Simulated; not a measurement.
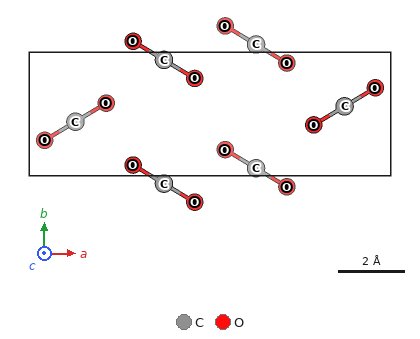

Figure 1. The structure as given in the input (ball-and-stick view of the cell of the calculation, along the c axis). Near neighbours in the crystal (not all of them lie inside the picture): C has 2 O at 1.17 Å; O has 1 C at 1.17 Å.

**Field-gradient calculation of CO2 (part 1 of 2)**

The run: field-gradient calculation of CO2 (Pna2₁, 12 atoms in the cell). Method and program: DFT, r2SCAN, plane-wave PAW, default files, scalar-relativistic, no spin polarisation.

It belongs to a series of runs on one base structure; here: functional r2SCAN at the relaxed positions. Figures and captions count atoms from 1; the log counts them from 0 in places.

## Log
```
Engine: dft, aarch64-unknown-linux-gnu
Pseudopotentials: kind: paw
Pseudopotential: C, paw, valence charge 4, recommended cutoff 500 eV (meta_gga), C.paw
Pseudopotential: O, paw, valence charge 6, recommended cutoff 500 eV (meta_gga), O.paw
Functional definition: r2SCAN
  parameter k0 = 0.174
  parameter k1 = 0.065
  parameter a1 = 4.9479
  exchange = r2scan_x(k0 = k0, k1 = k1, a1 = a1)
  correlation = r2scan_c
Crystal: 12 atoms, lattice volume = 231.230 Å³
Basis set: ecut = 500 eV, 5865 PW (Γ), exchange–correlation on 324×120×180 points (64 copies of the dense FFT grid, shifted against one another)
Bands: 44, of which v1, the nominal top of the filled ones, is band 32 counted from 1 (31 counted from 0)
Symmetry: 4 space group operations
Space group: Pna21 (ITA 33), of the structure as read, at distance tolerance 6.1e-5 Å
k-points: 24 of 105 (time reversal used)
Non-local potential: C, projectors of the file, l = 0: 2, l = 1: 2, l = 2: 1
Non-local potential: O, projectors of the file, l = 0: 2, l = 1: 2, l = 2: 1
PAW form: soft (Blöchl's): semilocal exchange-correlation on the pseudo side does not see the compensation charge
PAW frozen core: C, regenerated for the run's functional (the file was generated under x = pbe(κ = 0.804, μ = 0.2195149727645171), c = pbe(β = 0.06672455060314922))
PAW frozen core: O, regenerated for the run's functional (the file was generated under x = pbe(κ = 0.804, μ = 0.2195149727645171), c = pbe(β = 0.06672455060314922))
PAW one-centre angular grid: C, 302 points (default); XC on 239 of its mesh's 2573 points in the sphere
PAW one-centre angular grid: O, 302 points (default); XC on 160 Gauss nodes
Initial density: superposition of atomic densities (neutral atoms: chi_scale 0, normalization atom), corrected by the library's trained network
Initial wavefunctions: pseudopotential atomic-orbital guess
Functional: x = r2scan, c = r2scan; τ floored in thin density (d = 2e-4 eV/Å³)
SCF iter   1: F=—  HF=-5550.581622 eV  |F-HF|=—  |Δ(HF+E_count)|=         —  Δρ=1.15e-2  dr2=2.84e-1  dr2_τ=1.90e0  ethr=1.77e-3  ⟨swp⟩=6.5  Hψ=5068  notcnv=0  defer=3
preconditioner: auto → Resta (q_TF=auto, 2.202 Å⁻¹)  ε∞=2.3  [insulator: Δε(μ)=7.369 eV  Ē_g=16.855 eV  σ=0.010 eV  W_gap=1.00  n_scr=42 (ndim 8)  ℏωp=19.5 eV  f_vac=0.338  D(μ)=0.00/eV (n_scr^D=0)  ε∞_Penn≈2.3]
SCF iter   2: F=—  HF=-5550.622432 eV  |F-HF|=—  |Δ(HF+E_count)|=   4.08e-2  Δρ=5.30e-3  dr2=2.14e-2  dr2_τ=1.38e-2  ethr=4.43e-4  ⟨swp⟩=2.0  Hψ=2112  notcnv=0  defer=96
SCF iter   3: F=—  HF=-5550.617217 eV  |F-HF|=—  |Δ(HF+E_count)|=   5.22e-3  Δρ=2.18e-3  dr2=4.45e-3  dr2_τ=5.42e-4  ethr=3.35e-5  ⟨swp⟩=2.1  Hψ=1887  notcnv=0  defer=96
SCF iter   4: F=—  HF=-5550.616294 eV  |F-HF|=—  |Δ(HF+E_count)|=   9.23e-4  Δρ=4.07e-4  dr2=1.79e-4  dr2_τ=2.54e-5  ethr=6.96e-6  ⟨swp⟩=2.6  Hψ=1777  notcnv=0  defer=96
SCF iter   5: F=—  HF=-5550.616489 eV  |F-HF|=—  |Δ(HF+E_count)|=   1.95e-4  Δρ=2.03e-4  dr2=8.53e-5  dr2_τ=1.03e-5  ethr=2.79e-7  ⟨swp⟩=2.0  Hψ=1683  notcnv=0  defer=96
SCF iter   6: F=—  HF=-5550.616690 eV  |F-HF|=—  |Δ(HF+E_count)|=   2.01e-4  Δρ=4.53e-5  dr2=4.75e-6  dr2_τ=5.02e-7  ethr=1.33e-7  ⟨swp⟩=2.4  Hψ=1683  notcnv=0  defer=96
SCF iter   7: F=—  HF=-5550.616699 eV  |F-HF|=—  |Δ(HF+E_count)|=   8.70e-6  Δρ=1.45e-5  dr2=3.03e-7  dr2_τ=3.27e-8  ethr=7.43e-9  ⟨swp⟩=2.0  Hψ=1562  notcnv=0  defer=96
SCF iter   8: F=-5550.616699 eV  HF=-5550.616699 eV  |F-HF|=2.22e-8  |Δ(HF+E_count)|=   6.36e-7  Δρ=3.62e-6  dr2=1.64e-8  dr2_τ=8.29e-10  ethr=1.56e-10  ⟨swp⟩=15.6  Hψ=8177  notcnv=0
SCF 1 converged in 8 iterations: F = -5550.616699 eV  dr2 = 1.64e-8
  greatest PAW one-centre occupation: 0.889 electrons in one spin orbital (limit 2), on the O atom at site 7 (counted from 0), in its partial waves of l = 0
```

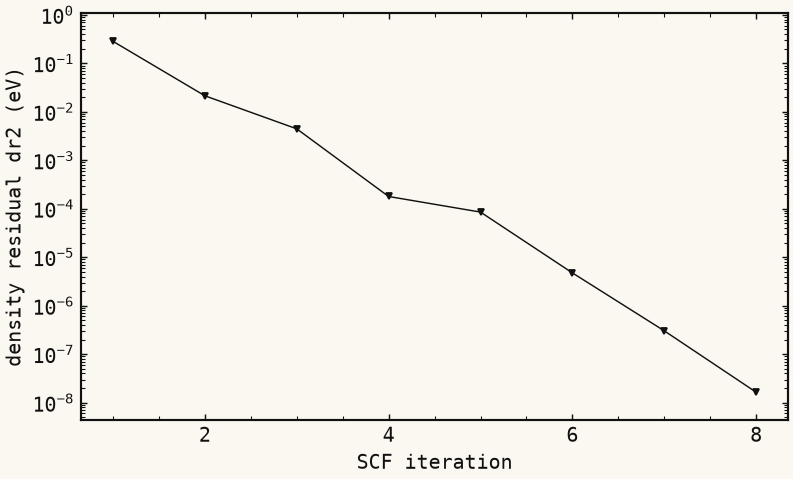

Figure 2. Convergence of the self-consistent field: density residual dr2 against the SCF iteration. The residual falls at every step.

```
SCF converged after 8 iterations
Free energy (F): -5550.616699 eV
Harris-Foulkes:  -5550.616699 eV  (|F-HF|=2.22e-8)
Internal energy: -5550.616699 eV  (E = F + TS)
E sigma→0 (E₀):  -5550.616699 eV
Fermi energy:    -0.563025 eV
--- Per-component energies (eV) ---
  E_band       = -745.629166
  E_kinetic    = 1742.069792
  E_local      = -5519.456396  (includes V_loc(G=0)·N_el)
  E_nonlocal   = 492.934471
  E_hartree    = 1937.079775
  E_xc         = -755.897403
  E_vxc        = -1089.115084  (∫ρ·V_xc dr)
  E_paw        = -1683.823149  (= ΣΔE_a)
  E_vpaw       = -323.473657  (= ΣTr[D̂ρ^β])
  E_aug_tail   = 0.008020  (compensation charges beyond the density's cutoff)
  E_vtau       = 77.239761  (kinetic-family band-sum trace: ∫τ·v_τ [+ j·A + Jᵃ·Aᵃ] dr)
  E_ewald      = -1763.177187
  E_core_change = -0.354622  (= ΣΔE_core)
  E_smearing   = -0.000000  (= −TS)
  E_closure    = 0.000000  (closes the sum)
  Σ components = -5550.616699   (vs F -5550.616699, Δ=0.00e0)
--- Forces (eV/Å), atoms counted from 1 ---
  atom   1  C     -0.00588923     0.00125911    -0.00748484
  atom   2  C      0.00588923    -0.00125911    -0.00748484
  atom   3  C      0.00588923     0.00125911    -0.00748484
  atom   4  C     -0.00588923    -0.00125911    -0.00748484
  atom   5  O      0.74980162    -0.44778908     0.32770397
  atom   6  O     -0.74980162     0.44778908     0.32770397
  atom   7  O     -0.74980162    -0.44778908     0.32770397
  atom   8  O      0.74980162     0.44778908     0.32770397
  atom   9  O     -0.74448601     0.43486170    -0.32021231
  atom  10  O      0.74448601    -0.43486170    -0.32021231
  atom  11  O      0.74448601     0.43486170    -0.32021231
  atom  12  O     -0.74448601    -0.43486170    -0.32021231
  max |Σ_I F_I| component: 2.73e-5 eV/Å
--- Stress (GPa, compression-positive) ---
       -4.321075       0.000000       0.000000
        0.000000      -2.003856       0.000000
        0.000000       0.000000      -1.221299
  P = ⅓ Tr σ = -2.5154 GPa (-25.154 kbar)
--- PAW observables at the nuclei: V_zz in 10²¹ V/m², potentials from the cell's mean, atoms counted from 1 ---
  atom   1  C  V_zz =    -3.527794   η = 0.0150   by run symmetry: allowed
            electrostatic potential = -402.234754 V   contact ρ = 866.952533 e/Å³
  atom   2  C  V_zz =    -3.527794   η = 0.0150   by run symmetry: allowed
            electrostatic potential = -402.234754 V   contact ρ = 866.952533 e/Å³
  atom   3  C  V_zz =    -3.527794   η = 0.0150   by run symmetry: allowed
            electrostatic potential = -402.234754 V   contact ρ = 866.952533 e/Å³
  atom   4  C  V_zz =    -3.527794   η = 0.0150   by run symmetry: allowed
            electrostatic potential = -402.234754 V   contact ρ = 866.952533 e/Å³
  atom   5  O  V_zz =    +7.686282   η = 0.0396   by run symmetry: allowed   C_q = -4.7541 MHz
            electrostatic potential = -612.040702 V   contact ρ = 2154.653184 e/Å³
  atom   6  O  V_zz =    +7.686282   η = 0.0396   by run symmetry: allowed   C_q = -4.7541 MHz
            electrostatic potential = -612.040702 V   contact ρ = 2154.653184 e/Å³
  atom   7  O  V_zz =    +7.686282   η = 0.0396   by run symmetry: allowed   C_q = -4.7541 MHz
            electrostatic potential = -612.040702 V   contact ρ = 2154.653184 e/Å³
  atom   8  O  V_zz =    +7.686282   η = 0.0396   by run symmetry: allowed   C_q = -4.7541 MHz
            electrostatic potential = -612.040702 V   contact ρ = 2154.653184 e/Å³
  atom   9  O  V_zz =    +7.694894   η = 0.0308   by run symmetry: allowed   C_q = -4.7595 MHz
            electrostatic potential = -612.032955 V   contact ρ = 2154.615674 e/Å³
  atom  10  O  V_zz =    +7.694894   η = 0.0308   by run symmetry: allowed   C_q = -4.7595 MHz
            electrostatic potential = -612.032955 V   contact ρ = 2154.615674 e/Å³
  atom  11  O  V_zz =    +7.694894   η = 0.0308   by run symmetry: allowed   C_q = -4.7595 MHz
            electrostatic potential = -612.032955 V   contact ρ = 2154.615674 e/Å³
  atom  12  O  V_zz =    +7.694894   η = 0.0308   by run symmetry: allowed   C_q = -4.7595 MHz
            electrostatic potential = -612.032955 V   contact ρ = 2154.615674 e/Å³
--- Band table (eV; the first three rows and the last of 24) ---
  k-point 0: bands = ["-25.6806", "-25.6351", "-25.6323", "-25.5886", "-24.5330", "-24.5227", "-24.5198", "-24.5066", "-9.6548", "-9.6099", "-9.5997", "-9.5878", "-8.5549", "-8.4611", "-8.3925", "-8.3861", "-8.1246", "-8.1198", "-8.0678", "-7.8685", "-7.8238", "-7.8033", "-7.7935", "-7.7555", "-4.6969", "-4.6319", "-4.6111", "-4.4839", "-4.4422", "-4.4017", "-4.3926", "-4.1980", "3.0675", "4.4660", "4.5156", "4.5304", "4.5385", "4.5916", "4.6494", "4.7648", "4.9680", "5.0495", "5.2563", "6.9316"]
  k-point 1: bands = ["-25.6719", "-25.6344", "-25.6322", "-25.5975", "-24.5304", "-24.5228", "-24.5205", "-24.5090", "-9.6630", "-9.6078", "-9.5992", "-9.5910", "-8.4962", "-8.4924", "-8.4911", "-8.4227", "-8.0833", "-8.0339", "-8.0318", "-7.8935", "-7.8449", "-7.8022", "-7.7980", "-7.7551", "-4.6503", "-4.6173", "-4.5944", "-4.4947", "-4.4634", "-4.4082", "-4.4003", "-4.2433", "3.3158", "4.4704", "4.4866", "4.5248", "4.5698", "4.6792", "4.7562", "4.8292", "5.0336", "5.0908", "5.2148", "6.2852"]
  k-point 2: bands = ["-25.6491", "-25.6331", "-25.6323", "-25.6206", "-24.5237", "-24.5228", "-24.5219", "-24.5155", "-9.6678", "-9.6462", "-9.5797", "-9.5767", "-8.6076", "-8.6055", "-8.3600", "-8.3437", "-8.1153", "-8.0368", "-7.9574", "-7.9545", "-7.8117", "-7.8066", "-7.7852", "-7.7547", "-4.5762", "-4.5705", "-4.5255", "-4.5176", "-4.5119", "-4.4160", "-4.4132", "-4.3633", "4.0158", "4.4440", "4.4629", "4.4821", "4.5370", "4.9752", "4.9916", "5.0144", "5.0391", "5.1408", "5.1456", "5.2065"]
  k-point 23: bands = ["-25.5977", "-25.5885", "-25.5822", "-25.5728", "-24.5424", "-24.5411", "-24.5307", "-24.5291", "-9.7242", "-9.7098", "-9.6583", "-9.6211", "-8.5769", "-8.5113", "-8.4743", "-8.4638", "-8.3561", "-8.2888", "-8.2514", "-8.2136", "-7.9799", "-7.9519", "-7.9353", "-7.8913", "-4.5818", "-4.5606", "-4.5171", "-4.5013", "-4.3349", "-4.3207", "-4.2812", "-4.2601", "4.6792", "4.7234", "4.8097", "4.8611", "5.1832", "5.1997", "5.2798", "5.2889", "6.1890", "6.4619", "6.8169", "6.9587"]
--- Löwdin populations: 12 sites ---
  site symbol       q [e]
     0      C      3.1812
     1      C      3.1812
     2      C      3.1812
     3      C      3.1812
     4      O      6.2909
     5      O      6.2909
     6      O      6.2909
     7      O      6.2909
     8      O      6.2918
     9      O      6.2918
    10      O      6.2918
    11      O      6.2918
  spilling = 0.014756 (of n_electrons = 64.000000)
```

## File populations.tsv
```
# site	symbol	l	j	q
# orbitals = lowdin
# n_electrons = 64.000000
# spilling = 0.014756
0	C	0_2S	-	0.754917
0	C	1_2P	-	2.426288
1	C	0_2S	-	0.754917
1	C	1_2P	-	2.426288
2	C	0_2S	-	0.754917
2	C	1_2P	-	2.426288
3	C	0_2S	-	0.754917
3	C	1_2P	-	2.426288
4	O	0_2S	-	1.654280
4	O	1_2P	-	4.636619
5	O	0_2S	-	1.654280
5	O	1_2P	-	4.636619
6	O	0_2S	-	1.654280
6	O	1_2P	-	4.636619
7	O	0_2S	-	1.654280
7	O	1_2P	-	4.636619
8	O	0_2S	-	1.653608
8	O	1_2P	-	4.638192
9	O	0_2S	-	1.653608
9	O	1_2P	-	4.638192
10	O	0_2S	-	1.653608
10	O	1_2P	-	4.638192
11	O	0_2S	-	1.653608
11	O	1_2P	-	4.638192
```

Time and hardware: the run behind this (12 atoms in its input) needed 75 s (wall time) on one thread of Arm Neoverse V2, with a peak memory of 0.87 GiB. Command: `dft run input.yaml --threads 1 --pin off --max-ram 3072MiB --backend cpu --events-out ev --progress --plain --runs-dir out`. The host was shared with other jobs. The program was a development build.
